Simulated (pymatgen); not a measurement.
# What a change of the lattice constants does to the lines of NiS₂

NiS₂ in the monoclinic space group P2₁, a = 4.078 Å, b = 5.201 Å, c = 5.278 Å and β = 112.4° (computed by DFT). Kinematic patterns for Fe Kα radiation (1.9373 Å), computed for this cell and for copies with all axes scaled by −2.0 % and +1.0 %.

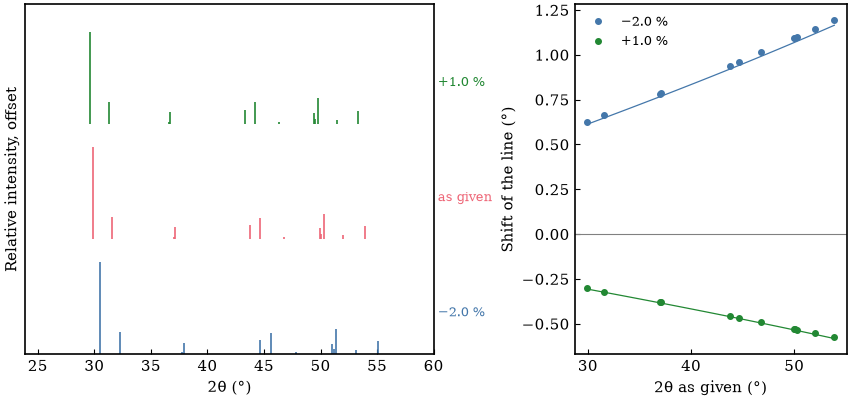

When every axis shrinks by 2.0 %, (101̄) at 29.90° moves by 0.62° and (121̄) at 53.88° by 1.19°. Differentiating Bragg's law gives Δ(2θ) = −2 tan θ · Δd/d (the curves on the right), so the same strain shifts lines at high angles most. That's why lattice constants are best taken from them. The structure is taken as given: this run doesn't tell whether it is the form that the compound takes at room conditions.

Wall times of the underlying runs (pymatgen, X-ray powder pattern, NiS2): 3 runs, 1.2 to 1.3 s each, on 1 thread of Arm Neoverse V2, shared host.
